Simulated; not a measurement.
# Charge states of V_Cl in NaCl

A Cl vacancy (V_Cl) in NaCl (Fm3̄m), in a supercell of 54 atoms. The total energies were computed with HSE06. Formation energies are given under Cl-rich conditions. The solid line is the lowest formation energy, dotted lines continue each charge state, and the slope is the charge.

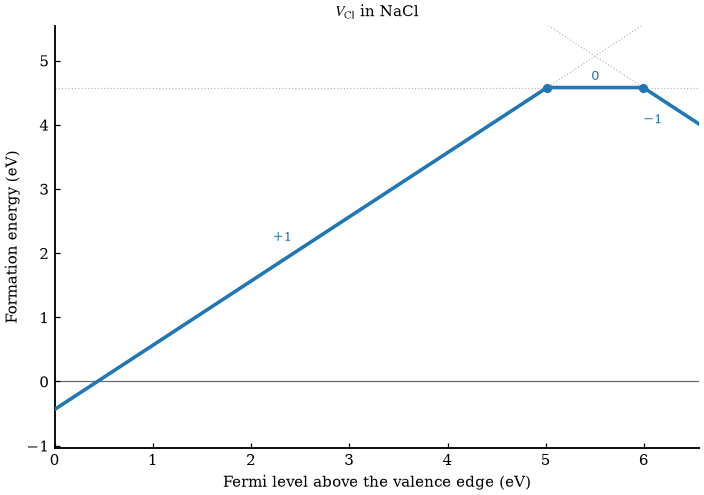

As the Fermi level rises through the gap, the lowest state goes +1 → 0 → −1. The transition levels are ε(+1/0) = 5.01 eV and ε(0/−1) = 5.99 eV, counted from the valence edge. The formation energy is negative below about 0.4 eV; the crystal would take up the defect until the Fermi level leaves that range.

| charge state | formation energy at the valence edge (eV) | at the conduction edge (eV) |
| --- | --- | --- |
| +1 | −0.43 | 6.13 |
| 0 | 4.58 | 4.58 |
| −1 | 10.57 | 4.01 |

Charge states from +1 to −1 were run. Charged states carry corrections for the periodic images and the potential's zero, of up to 0.45 eV. The gap is 6.57 eV in HSE06; for gaps this wide it too falls short as a rule. Each limit is set by that element alone; where another compound of these elements is stable, the true range is narrower.

Measured cost of this study's runs, whether or not they are used above, all on 8 threads of Arm Neoverse V1, shared host:

| run | level | formula | atoms | charge | k-mesh | cutoff | wall time |
| --- | --- | --- | --- | --- | --- | --- | --- |
| relaxation of atoms, from a saved state | HSE06 | Na27Cl26 | 53 | -1 | 1×1×1 | 420 eV | 99 s |
| relaxation of atoms, from a saved state | HSE06, spin-polarised | Na27Cl26 | 53 | 0 | 1×1×1 | 420 eV | 3.5 min |
| relaxation of atoms, from a saved state | HSE06 | Na27Cl26 | 53 | +1 | 1×1×1 | 420 eV | 53 s |
| SCF, from a saved state | HSE06 | Na27Cl26 | 53 | -1 | 1×1×1 | 420 eV | 2.8 min |
| SCF and fields at the nuclei, from a saved state | HSE06, spin-polarised | Na27Cl26 | 53 | 0 | 1×1×1 | 420 eV | 7.8 min |
| SCF, from a saved state | HSE06 | Na27Cl26 | 53 | +1 | 1×1×1 | 420 eV | 2.5 min |
| SCF | HSE06 | NaCl | 54 | 0 | 1×1×1 | 420 eV | 2.1 min |
| SCF | HSE06 | NaCl | 2 | 0 | 6×6×6 | 420 eV | 2.3 s |
| place-levels (post-processing) | HSE06 | Na27Cl26 | 53 | 0 | – | – | 0.22 s |

Each time is that of one step. Some steps read the files of earlier runs, which need not all be listed here.
